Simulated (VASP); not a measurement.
# Bands of SnBr₂ along high-symmetry lines under strain

SnBr₂ in the trigonal space group P3̄m1; a = 4.330 Å and c = 6.560 Å. Computed with PBEsol in VASP (8 × 8 × 4 k-points). Changes of the cell edges count from the unstrained cell. Each panel has its zero at its own valence-band top.

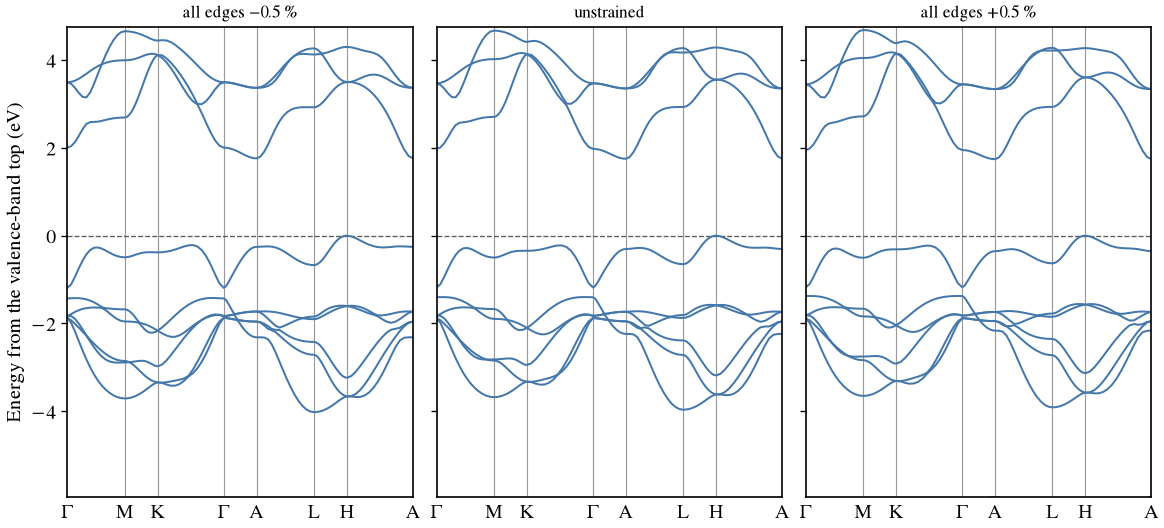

| cell | gap on the path (eV) | smallest vertical gap (eV) | valence top | conduction bottom |
| --- | --- | --- | --- | --- |
| all edges −0.5 % | 1.76 | 2.02 | H | A |
| unstrained | 1.75 | 2.06 | H | A |
| all edges +0.5 % | 1.74 | 2.10 | H | A |

The gap on this path changes by less than 0.02 eV. Gaps from PBEsol tend to fall short of measured ones, often by a third or more. The run leaves out spin–orbit coupling, which for Sn splits and shifts bands noticeably. The run says nothing on whether this crystal structure is the stable one.

Wall times of the underlying runs (VASP, SCF and bands, PBEsol, SnBr2, 3 atoms, k-mesh 8×8×4, cutoff 400 eV): 3 runs, 22 to 23 s each, on 4 MPI ranks of Intel Xeon 6975P-C (Granite Rapids), shared host.
